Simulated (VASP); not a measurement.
# Electron bands of LaAs, by element

LaAs in the cubic space group Fm3̄m; a = 6.311 Å. Computed with PBEsol in VASP (11 × 11 × 11 k-points). The size of the dots shows how much of each state lies on each element, as shares of the weight projected on atoms.

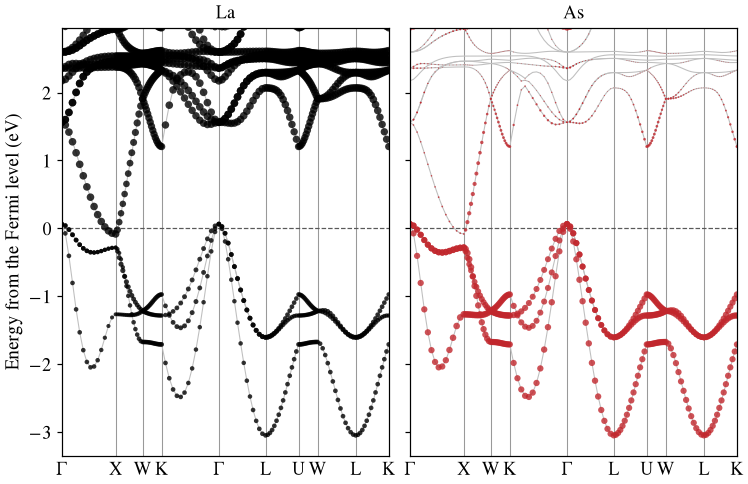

Within 0.3 eV of the Fermi level the states on these lines have 55 % of their weight on As and 45 % on La. The run leaves out spin–orbit coupling, which splits some of these bands by up to a few tenths of an eV.

Measured cost: 36 s on 2 MPI ranks of AMD EPYC 9R45 (Zen 5), shared host (VASP, SCF and bands, PBEsol, LaAs, 2 atoms, k-mesh 11×11×11, cutoff 400 eV).
